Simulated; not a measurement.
Molecular dynamics, with input and output: C2H9BO

C2H9BO, SMILES [BH3-][O+](C)C, computed with RKS r2SCAN/6-31G*.

The geometry comes from this level: PBE0-D4/def2-TZVP. Figures and captions count atoms from 1; the log counts them from 0 in places.

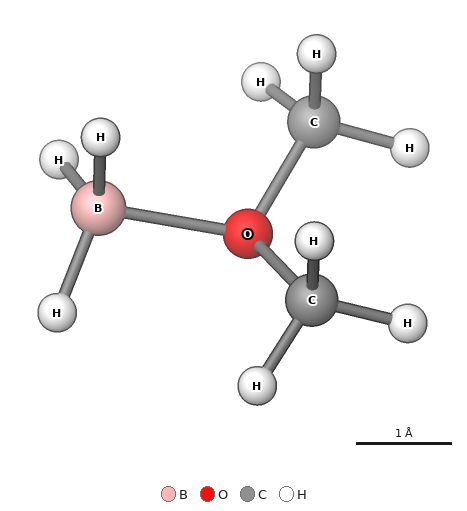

Fig. 1: The starting structure (ball-and-stick view, seen at a tilt). Bond lengths as drawn: B–H 1.21 to 1.22 Å, B–O 1.63 Å, C–H 1.09 Å and C–O 1.43 Å.

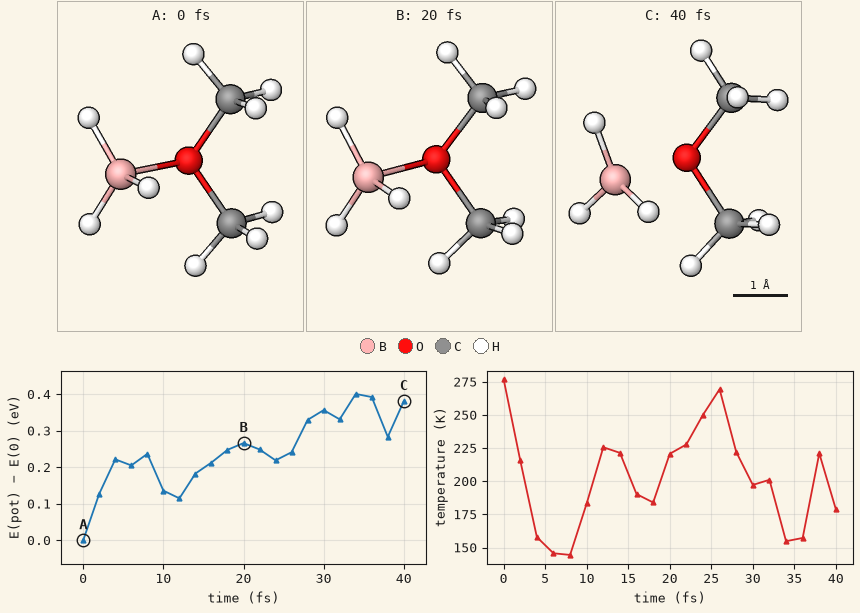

Fig. 2: Frames of the molecular dynamics (ball-and-stick, seen at a tilt) above the curves, on which the letters mark them. The trajectory kept here has 21 frames over 40 fs. The temperature starts at 277 K, ranges from 144 to 277 K and averages 209 K over the second half. The potential energy ends 0.381 eV above its first value. After an unweighted best fit of the last frame on the first, the root-mean-square displacement is 0.32 Å.

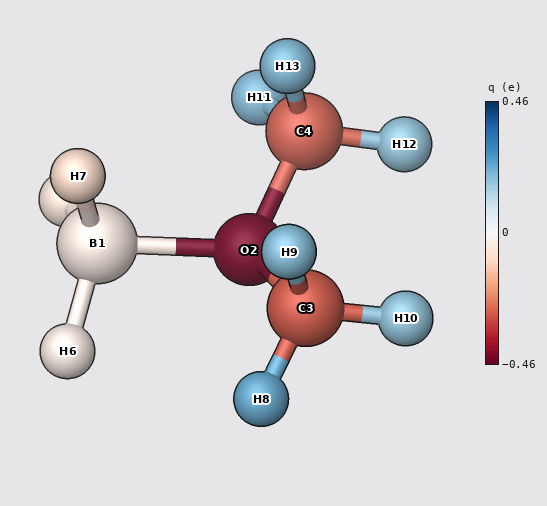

Fig. 3: Mulliken charges, as the colour of each atom (ball-and-stick view, seen at a tilt; atoms are numbered from 1 in the order of the input). By element: B −0.04, O −0.44, C −0.28 and H −0.08 to +0.24 e.

The input that produced these results follows, with the program's output.

## Input
```yaml
crystal:
  periodic: [false, false, false]
  atoms:
    - {symbol: B, position_ang: [-0.557129, 1.108033, -0.872179]}
    - {symbol: O, position_ang: [-0.368818, -0.077657, 0.231220]}
    - {symbol: C, position_ang: [0.571805, 0.257323, 1.250016]}
    - {symbol: C, position_ang: [-0.103359, -1.348392, -0.360127]}
    - {symbol: H, position_ang: [-1.434633, 0.689846, -1.587671]}
    - {symbol: H, position_ang: [-0.856033, 2.068426, -0.204998]}
    - {symbol: H, position_ang: [0.530831, 1.188378, -1.407569]}
    - {symbol: H, position_ang: [0.249801, 1.205310, 1.671642]}
    - {symbol: H, position_ang: [1.568588, 0.363331, 0.813148]}
    - {symbol: H, position_ang: [0.562732, -0.526991, 2.008594]}
    - {symbol: H, position_ang: [-0.901802, -1.532920, -1.073269]}
    - {symbol: H, position_ang: [-0.101135, -2.107433, 0.423786]}
    - {symbol: H, position_ang: [0.859551, -1.321952, -0.877596]}
basis:
  gaussian: {orbitals: "6-31G*"}
hamiltonian: {xc: {name: r2SCAN}}
md: {timestep: 2 fs, n_steps: 20, ensemble: nvt_langevin, temperature: 300, initial_velocities: maxwell_boltzmann, friction: 0.01, seed: 407}
```

Command:
```bash
dft run in.yaml --threads 4 --pin off --events-out ev --progress --plain --max-ram 10444MiB
```

## What the program printed
```
Functional definition: r2SCAN
  name "r2SCAN"
  cite "Furness, Kaplan, Ning, Perdew & Sun, J. Phys. Chem. Lett. 11, 8208 (2020) doi:10.1021/acs.jpclett.0c02405"
  cite "Furness, Kaplan, Ning, Perdew & Sun, J. Phys. Chem. Lett. 11, 9248 (2020) doi:10.1021/acs.jpclett.0c03077"
  parent r2scan
  parameter k0 = 0.174
  parameter k1 = 0.065
  parameter a1 = 4.9479
  exchange = r2scan_x(k0 = k0, k1 = k1, a1 = a1)
  correlation = r2scan_c
1022 factors; their error is unknown
mean field evaluation 1: about -4935.9738 eV, gradient 3.9e1 eV
mean field evaluation 2: about -4935.7360 eV, gradient 4.0e1 eV
mean field evaluation 4: about -4939.9087 eV, gradient 2.9e0 eV
mean field evaluation 8: about -4939.9240 eV, gradient 3.6e-2 eV
mean field evaluation 16: about -4939.8578 eV, gradient 2.8e-5 eV
mean field -4939.85777412 eV, -181.5364248429 hartree, gradient 2.8e-5 eV, S^2 0.000000; 0 other end points of the search recorded, 0 dependent functions left out
the calculation of the forces begins
reference -4939.85778091 eV, -181.5364250925 hartree; 17, 17 occupied and 61, 61 virtual orbitals, 1022 factors
md step     0: t =     0.00 fs  T =   276.9 K  F+E_penalty+E_count = -4939.85777412 eV  E_kin = 0.465336 eV  (25 SCF iters)
these checks for a lower state are left out or cut short: starts, cluster_reference, orbital_swaps, neighbouring_geometries, increment
1022 factors; their error is unknown
mean field -4939.73027969 eV, -181.5317395090 hartree, gradient 6.6e-6 eV, S^2 0.000000; 0 other end points of the search recorded, 0 dependent functions left out
[... from here on the field's lines of each further geometry are left out, up to the last ...]
md step     1: t =     2.00 fs  T =   215.7 K  F+E_penalty+E_count = -4939.73027969 eV  E_kin = 0.362468 eV  (29 SCF iters)
md step     2: t =     4.00 fs  T =   157.9 K  F+E_penalty+E_count = -4939.63605927 eV  E_kin = 0.265297 eV  (29 SCF iters)
md step     3: t =     6.00 fs  T =   145.7 K  F+E_penalty+E_count = -4939.65272011 eV  E_kin = 0.244792 eV  (29 SCF iters)
md step     4: t =     8.00 fs  T =   144.4 K  F+E_penalty+E_count = -4939.62098890 eV  E_kin = 0.242685 eV  (29 SCF iters)
md step     5: t =    10.00 fs  T =   183.3 K  F+E_penalty+E_count = -4939.72169282 eV  E_kin = 0.308007 eV  (29 SCF iters)
md step     6: t =    12.00 fs  T =   225.7 K  F+E_penalty+E_count = -4939.74290990 eV  E_kin = 0.379208 eV  (29 SCF iters)
md step     7: t =    14.00 fs  T =   221.4 K  F+E_penalty+E_count = -4939.67493634 eV  E_kin = 0.372064 eV  (29 SCF iters)
md step     8: t =    16.00 fs  T =   190.3 K  F+E_penalty+E_count = -4939.64479148 eV  E_kin = 0.319828 eV  (29 SCF iters)
md step     9: t =    18.00 fs  T =   184.0 K  F+E_penalty+E_count = -4939.61005298 eV  E_kin = 0.309161 eV  (29 SCF iters)
md step    10: t =    20.00 fs  T =   220.7 K  F+E_penalty+E_count = -4939.59154741 eV  E_kin = 0.370856 eV  (29 SCF iters)
md step    11: t =    22.00 fs  T =   227.8 K  F+E_penalty+E_count = -4939.60899450 eV  E_kin = 0.382737 eV  (28 SCF iters)
md step    12: t =    24.00 fs  T =   250.1 K  F+E_penalty+E_count = -4939.63883679 eV  E_kin = 0.420298 eV  (28 SCF iters)
md step    13: t =    26.00 fs  T =   269.4 K  F+E_penalty+E_count = -4939.61650418 eV  E_kin = 0.452739 eV  (28 SCF iters)
md step    14: t =    28.00 fs  T =   222.1 K  F+E_penalty+E_count = -4939.52800900 eV  E_kin = 0.373238 eV  (28 SCF iters)
md step    15: t =    30.00 fs  T =   197.2 K  F+E_penalty+E_count = -4939.50122802 eV  E_kin = 0.331431 eV  (28 SCF iters)
md step    16: t =    32.00 fs  T =   201.1 K  F+E_penalty+E_count = -4939.52651221 eV  E_kin = 0.337914 eV  (28 SCF iters)
md step    17: t =    34.00 fs  T =   154.8 K  F+E_penalty+E_count = -4939.45689814 eV  E_kin = 0.260078 eV  (27 SCF iters)
md step    18: t =    36.00 fs  T =   157.2 K  F+E_penalty+E_count = -4939.46549020 eV  E_kin = 0.264201 eV  (27 SCF iters)
md step    19: t =    38.00 fs  T =   221.0 K  F+E_penalty+E_count = -4939.57447206 eV  E_kin = 0.371434 eV  (28 SCF iters)
the calculation of the forces begins
reference -4939.47671835 eV, -181.5224213016 hartree; 17, 17 occupied and 61, 61 virtual orbitals, 1022 factors
1022 factors; their error is unknown
mean field evaluation 192: about -4939.4767 eV, gradient 8.2e-5 eV
mean field -4939.47671149 eV, -181.5224210497 hartree, gradient 2.7e-5 eV, S^2 0.000000; 1 other end points of the search recorded, 0 dependent functions left out
the calculation of the forces begins
reference -4939.47671835 eV, -181.5224213016 hartree; 17, 17 occupied and 61, 61 virtual orbitals, 1022 factors
md step    20: t =    40.00 fs  T =   178.8 K  F+E_penalty+E_count = -4939.47671149 eV  E_kin = 0.300462 eV  (27 SCF iters)
Total energy: -4939.47671835 eV, -181.5224213016 hartree
Atom 0 at    -0.561207     1.093827    -0.994916 Å, force     1.385137    -0.930306     0.071966 eV/Å
Atom 1 at    -0.427808    -0.169246     0.230403 Å, force     0.473125     0.777782    -0.181925 eV/Å
Atom 2 at     0.412056     0.407712     1.280189 Å, force    -1.057736    -1.227633    -0.301520 eV/Å
Atom 3 at     0.110742    -1.433279    -0.220631 Å, force    -1.631811     1.019297    -0.175458 eV/Å
Atom 4 at    -0.903012     0.498810    -1.957321 Å, force    -0.371429    -0.349362    -0.433445 eV/Å
Atom 5 at    -1.323843     1.799128    -0.468082 Å, force    -0.630812     0.686607     0.392978 eV/Å
Atom 6 at     0.614457     1.457625    -1.060278 Å, force    -0.398291     0.020897     0.040838 eV/Å
Atom 7 at     0.196434     1.452010     1.239351 Å, force    -0.136187     0.716146     0.544405 eV/Å
Atom 8 at     1.433226     0.206173     1.077130 Å, force     1.306188     0.065751    -0.577646 eV/Å
Atom 9 at     0.180867    -0.131078     2.195926 Å, force    -0.385787     0.299557     0.459957 eV/Å
Atom 10 at    -0.692432    -1.919538    -0.734675 Å, force    -0.731817    -0.374200    -0.336826 eV/Å
Atom 11 at     0.332586    -1.978893     0.657747 Å, force     0.820267    -0.863764     0.839527 eV/Å
Atom 12 at     0.870833    -1.273005    -0.944299 Å, force     1.359152     0.159227    -0.342853 eV/Å
Dipole moment:     0.366152    -0.622538     0.563124 e Å
```

## Trajectory as extended XYZ (Å, eV, eV/Å), 8 of the 21 frames kept, from step=0 to step=20
```
13
Properties=species:S:1:pos:R:3:forces:R:3 step=0 time_fs=0.0 energy=-4939.85777 temperature=276.9
B    -0.5571    1.1080   -0.8722    0.0129   0.1926  -0.1974
O    -0.3688   -0.0777    0.2312   -0.4299   0.1114   0.0692
C     0.5718    0.2573    1.2500    0.2459   0.0584   0.2082
C    -0.1034   -1.3484   -0.3601    0.1030  -0.2812  -0.1323
H    -1.4346    0.6898   -1.5877   -0.0457  -0.0432  -0.0100
H    -0.8560    2.0684   -0.2050   -0.0178   0.0232   0.0565
H     0.5308    1.1884   -1.4076    0.0564  -0.0102  -0.0135
H     0.2498    1.2053    1.6716   -0.0667   0.0963   0.0152
H     1.5686    0.3633    0.8131    0.1312   0.0162  -0.0615
H     0.5627   -0.5270    2.0086   -0.0139  -0.1068   0.0872
H    -0.9018   -1.5329   -1.0733   -0.0989   0.0198  -0.0615
H    -0.1011   -2.1074    0.4238   -0.0041  -0.0837   0.1104
H     0.8596   -1.3220   -0.8776    0.1275   0.0073  -0.0704
13
Properties=species:S:1:pos:R:3:forces:R:3 step=3 time_fs=6.0 energy=-4939.65272 temperature=145.7
B    -0.5704    1.0853   -0.8891    0.0214   0.3511  -0.2196
O    -0.4004   -0.0947    0.2322   -0.0108   0.8731  -0.0827
C     0.5594    0.3125    1.2608   -0.1845  -1.2284  -0.1921
C    -0.0531   -1.3603   -0.3653   -0.5488  -0.5989   1.1059
H    -1.4323    0.6871   -1.6394   -0.0079  -0.1412   0.0824
H    -0.8943    2.0466   -0.2245    0.0360  -0.0477  -0.0275
H     0.5307    1.1799   -1.4166   -0.0862  -0.0530   0.1366
H     0.2461    1.2322    1.7620    0.1000   0.2300  -0.8649
H     1.5440    0.2720    0.7739    0.0061   0.6844   0.3631
H     0.5076   -0.4520    2.0312    0.1233  -0.4523   0.1846
H    -0.8814   -1.6438   -1.0512    0.7393   0.3519   0.3291
H    -0.0006   -2.0408    0.4969   -0.2029  -0.3313  -0.2766
H     0.9439   -1.3531   -0.8050    0.0149   0.3622  -0.5382
13
Properties=species:S:1:pos:R:3:forces:R:3 step=6 time_fs=12.0 energy=-4939.74291 temperature=225.7
B    -0.5903    1.0803   -0.9100   -0.0115   0.0616  -0.0429
O    -0.4158   -0.0953    0.2256    0.5620  -0.0468   0.1294
C     0.5357    0.3379    1.2610    0.7424  -1.6775  -0.4133
C    -0.0142   -1.4000   -0.3308    0.7131   0.9302   0.5826
H    -1.4165    0.6567   -1.6926    0.0986  -0.0889   0.1205
H    -0.9652    2.0136   -0.2326    0.0202   0.0037  -0.0971
H     0.5375    1.1890   -1.3552   -0.0163   0.0651  -0.0812
H     0.2912    1.3360    1.6031   -0.3767   0.0959  -0.1132
H     1.5806    0.3237    0.8231   -1.0098   0.0705   0.4154
H     0.4406   -0.4366    2.0634    0.2263   0.7424  -0.3312
H    -0.7865   -1.6793   -1.0251   -0.3902  -0.0532  -0.3128
H     0.0347   -2.0933    0.5214    0.1030   0.0026  -0.2733
H     0.9693   -1.2871   -0.8559   -0.6612  -0.1057   0.4170
13
Properties=species:S:1:pos:R:3:forces:R:3 step=9 time_fs=18.0 energy=-4939.61005 temperature=184.0
B    -0.5886    1.0852   -0.9279    0.3955  -0.5028  -0.2508
O    -0.4178   -0.0988    0.2188    0.8161  -1.0852   0.6905
C     0.5219    0.3436    1.2524   -1.7005   1.3935  -0.6759
C     0.0210   -1.4221   -0.2791   -1.6091   1.3694  -1.2476
H    -1.3350    0.5851   -1.7444    0.0587   0.0858   0.0962
H    -1.0137    1.9879   -0.2668   -0.2252   0.2155   0.0487
H     0.5671    1.2492   -1.2960   -0.1466   0.0206  -0.1162
H     0.2215    1.4019    1.3688    0.0751  -0.5852   0.6733
H     1.5280    0.3690    0.9150    1.1562  -0.3486  -0.7392
H     0.4053   -0.2959    2.1050   -0.1856  -0.2092   0.7198
H    -0.7489   -1.7177   -1.0086   -0.0024   0.0144   0.3769
H     0.0845   -2.1517    0.5155    0.3225   0.0068   0.4174
H     0.8911   -1.2056   -0.8705    1.0453  -0.3751   0.0069
13
Properties=species:S:1:pos:R:3:forces:R:3 step=11 time_fs=22.0 energy=-4939.60899 temperature=227.8
B    -0.5716    1.0923   -0.9462   -0.9014  -0.0808  -0.0730
O    -0.4123   -0.1085    0.2305    0.5462  -1.1257   0.1729
C     0.5008    0.3681    1.2383    0.1174  -0.8149   0.4392
C     0.0282   -1.4167   -0.2639    0.8597   1.1445  -0.7648
H    -1.2940    0.5234   -1.8058    0.5850   0.5277   0.6713
H    -1.0995    2.0181   -0.2742    0.3029  -0.7770  -0.6094
H     0.5800    1.3182   -1.2584   -0.0353  -0.0609  -0.1162
H     0.1685    1.3670    1.3216    0.0627   1.3739   0.5984
H     1.5526    0.3216    0.8990   -0.3707  -0.0267  -0.0201
H     0.3607   -0.1789    2.2000    0.0178   0.1073  -0.6747
H    -0.7309   -1.7488   -0.9304   -0.8637  -0.2693  -0.5765
H     0.1646   -2.1525    0.5324    0.1139   0.3613   0.2742
H     0.9469   -1.2306   -0.8817   -0.4346  -0.3593   0.6787
13
Properties=species:S:1:pos:R:3:forces:R:3 step=14 time_fs=28.0 energy=-4939.52801 temperature=222.1
B    -0.5611    1.1104   -0.9636    1.0438  -0.5747   0.3305
O    -0.3996   -0.1449    0.2500   -0.5057   0.5553  -0.9364
C     0.4611    0.3879    1.2250    0.0273   1.4239   1.1046
C     0.0524   -1.3995   -0.2671   -0.8009  -0.9033   0.7860
H    -1.1396    0.5416   -1.7850   -0.5304  -0.6786  -1.1010
H    -1.1909    1.8841   -0.3804   -0.6615   0.9143   0.7167
H     0.5923    1.4321   -1.1811   -0.0928  -0.1759  -0.0290
H     0.2082    1.4643    1.3761    0.2467  -0.6931  -0.5633
H     1.4877    0.2691    0.9072    0.5499   0.1095   0.0094
H     0.2775   -0.0479    2.1975    0.0238  -0.8266   0.3342
H    -0.7803   -1.8319   -0.8573    0.6053   0.3276   0.2064
H     0.3208   -2.0538    0.5731   -0.5421  -0.0540   0.2117
H     0.9755   -1.3228   -0.7980    0.6366   0.5756  -1.0696
13
Properties=species:S:1:pos:R:3:forces:R:3 step=17 time_fs=34.0 energy=-4939.45690 temperature=154.8
B    -0.5448    1.1117   -0.9747   -1.6177  -0.5834  -0.2146
O    -0.4088   -0.1716    0.2516   -0.6356   1.7530  -1.3323
C     0.4163    0.4129    1.2469    2.1511  -0.6229   0.6746
C     0.0752   -1.4153   -0.2530    1.2342  -0.5786   0.9337
H    -1.0711    0.4775   -1.9238    0.5326   0.4791   0.6697
H    -1.3528    1.8730   -0.3864    0.8013  -0.4941  -0.4411
H     0.5993    1.4720   -1.1094    0.0161  -0.0364   0.0101
H     0.2915    1.5068    1.3149   -0.5218  -0.5938  -0.1179
H     1.5021    0.2423    0.9430   -1.0350   0.1914   0.4773
H     0.2146   -0.1098    2.2067    0.1208   0.3662  -0.3070
H    -0.7565   -1.9098   -0.7757    0.3631   0.2455   0.0444
H     0.3592   -1.9580    0.6861   -0.2174  -0.2376  -0.8929
H     1.0161   -1.3043   -0.8862   -1.1917   0.1118   0.4959
13
Properties=species:S:1:pos:R:3:forces:R:3 step=20 time_fs=40.0 energy=-4939.47671 temperature=178.8
B    -0.5612    1.0938   -0.9949    1.3851  -0.9303   0.0720
O    -0.4278   -0.1692    0.2304    0.4731   0.7778  -0.1819
C     0.4121    0.4077    1.2802   -1.0577  -1.2276  -0.3015
C     0.1107   -1.4333   -0.2206   -1.6318   1.0193  -0.1755
H    -0.9030    0.4988   -1.9573   -0.3714  -0.3494  -0.4334
H    -1.3238    1.7991   -0.4681   -0.6308   0.6866   0.3930
H     0.6145    1.4576   -1.0603   -0.3983   0.0209   0.0408
H     0.1964    1.4520    1.2394   -0.1362   0.7161   0.5444
H     1.4332    0.2062    1.0771    1.3062   0.0658  -0.5776
H     0.1809   -0.1311    2.1959   -0.3858   0.2996   0.4600
H    -0.6924   -1.9195   -0.7347   -0.7318  -0.3742  -0.3368
H     0.3326   -1.9789    0.6577    0.8203  -0.8638   0.8395
H     0.8708   -1.2730   -0.9443    1.3592   0.1592  -0.3429
```

## Results in brief

```tsv
quantity	value
outcome	finished
mean temperature over the second half	209 K
trajectory	20 steps, 40 fs
ensemble	nvt_langevin
temperature in the input	300 K
time step	2 fs
potential energy (last step)	−4939.4767 eV
SCF solution under orbital rotations (last step)	stable
largest force (length of the vector) (last step)	1.932 eV/Å
dipole moment (last step)	4.40 D
hardware	4 threads of Arm Neoverse V2, 23 GiB of memory available, shared host
wall time	26 s (CPU time 99 s)
peak memory	0.13 GiB
```

## Notes

So short a trajectory is not equilibrated. The logged temperature at the start can lie below the typed one, since it is counted over all degrees of freedom. The mean temperature stays far from the 300 K of the thermostat over the second half: the run isn't equilibrated.
